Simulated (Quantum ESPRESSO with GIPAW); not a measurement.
# 17O NMR parameters across crystals

All values are calculated: GIPAW with PBEsol, plane-wave PAW files from pslibrary 1.0.0 recipes, without spin-orbit coupling and without the macroscopic shape term, which differs by a few ppm between crystals (Quantum ESPRESSO with GIPAW, a patched development version). 

Some cells are computed entries of the Materials Project and may be hypothetical forms.

One O site from each crystal (a cation's neighbours lie within 1.2 to 1.3 times its shortest bond, with room for larger anions, an anion's are the cations that count it, and covalent partners count by their radii):

| crystal | space group | surroundings | neighbours | mean bond (Å) | σ_iso (ppm) | span (ppm) |
| --- | --- | --- | --- | --- | --- | --- |
| SiO2 | P-4m2 | bridging Si-O-Si, 179° | 2 | 1.595 | 235.2 | 95.3 |
| SiO2 | I4_1/amd | bridging Si-O-Si, 147° | 2 | 1.611 | 216.6 | 85.5 |
| SiO2 | P6_322 | bridging Si-O-Si, 180° | 2 | 1.606 | 215.9 | 96.7 |
| SiO2 | P4_32_12 | bridging Si-O-Si, 149° | 2 | 1.611 | 209.4 | 85.8 |
| BaAl2Si2O8 | P-3 | bridging Al-O-Si, 180° | 2 | 1.659 | 201.9 | 61.1 |
| SiO2 | P-4c2 | bridging Si-O-Si, 124° | 2 | 1.649 | 165.8 | 33.0 |
| CaZnSi2O6 | C2/c | non-bridging on Si; 4 neighbours | 4 | 2.043 | 152.4 | 37.7 |
| SiO2 | P4_2/mnm | bound to Si3 | 3 | 1.775 | 132.1 | 63.3 |
| ZnSiO3 | R-3 | bound to Si2Zn2 | 4 | 1.995 | 102.9 | 87.9 |
| HfSiO4 | I4_1/amd | non-bridging on Si; 3 neighbours | 3 | 1.997 | 77.9 | 85.1 |
| BaSiO3 | P2_12_12_1 | non-bridging on Si; 4 neighbours | 4 | 2.527 | 68.0 | 76.0 |

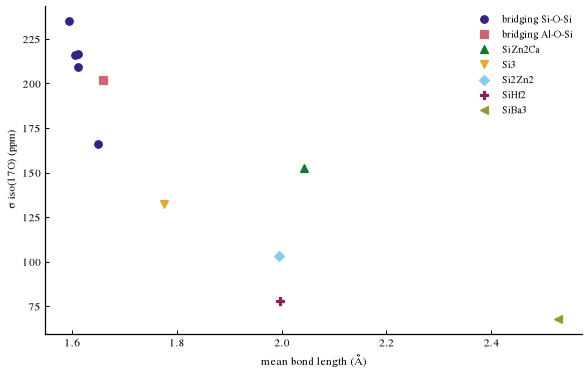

σ_iso against mean bond length, by kind of first shell.

Ranges by kind of site: bridging Si-O-Si: 165.8 to 235.2 ppm (5 sites).

Q: What do these two sites give?

| crystal | space group | surroundings | neighbours | mean bond (Å) |
| --- | --- | --- | --- | --- |
| SiO2 | P6_522 | bridging Si-O-Si, 176° | 2 | 1.605 |
| SiO2 | P3_221 | bridging Si-O-Si, 142° | 2 | 1.621 |

Calculated:

| crystal | space group | surroundings | neighbours | mean bond (Å) | σ_iso (ppm) | span (ppm) |
| --- | --- | --- | --- | --- | --- | --- |
| SiO2 | P6_522 | bridging Si-O-Si, 176° | 2 | 1.605 | 219.6 | 99.0 |
| SiO2 | P3_221 | bridging Si-O-Si, 142° | 2 | 1.621 | 201.6 | 75.4 |

SiO2 (P6_522) lies inside the range of the 5 listed sites of the same kind. SiO2 (P3_221) lies inside the range of the 5 listed sites of the same kind.

Measured cost of this study's runs, whether or not they are used above (PBEsol, cutoff 55 Ry), on shared hosts:

| program | run | formula | atoms | k-mesh | hardware | runs | wall time |
| --- | --- | --- | --- | --- | --- | --- | --- |
| Quantum ESPRESSO's pw.x | SCF | HfSiO4 | 12 | 4×4×4 | 8 MPI ranks of Arm Neoverse V2 | 1 | 77 s |
| Quantum ESPRESSO's gipaw.x | NMR shieldings | HfSiO4 | 12 | 4×4×4 | 8 MPI ranks of Arm Neoverse V2 | 1 | 7.3 min |
| Quantum ESPRESSO's pw.x | SCF | various | 6 to 24 | 2×2×2 to 5×5×7 | 4 MPI ranks of Arm Neoverse V1 | 8 | 32 s to 3.9 min each |
| Quantum ESPRESSO's gipaw.x | NMR shieldings | various | 6 to 24 | 2×2×2 to 5×5×7 | 4 MPI ranks of Arm Neoverse V1 | 8 | 2 to 26 min each |
| Quantum ESPRESSO | SCF | CaZnSi2O6 | 20 | 3×3×4 | 4 MPI ranks of Arm Neoverse V2 | 1 | 6.1 min |
| Quantum ESPRESSO's gipaw.x | NMR shieldings | CaZnSi2O6; SiO2 | 9 to 36 | 2×2×2 to 5×5×4 | 4 MPI ranks of Arm Neoverse V2 | 4 | 5.8 to 45 min each |
| Quantum ESPRESSO's pw.x | SCF | SiO2 | 9 to 36 | 2×2×2 to 5×5×4 | 4 MPI ranks of Arm Neoverse V2 | 3 | 82 s to 6.1 min each |

Each time is that of one step. Some steps read the files of earlier runs, which need not all be listed here.

[Hosts, paths, dates, database ids (printed as entryN), source tags and the programs' standing remarks are cut or masked in the printed files.]

[This study's Quantum ESPRESSO runs used a patched development version (8.0dev).]
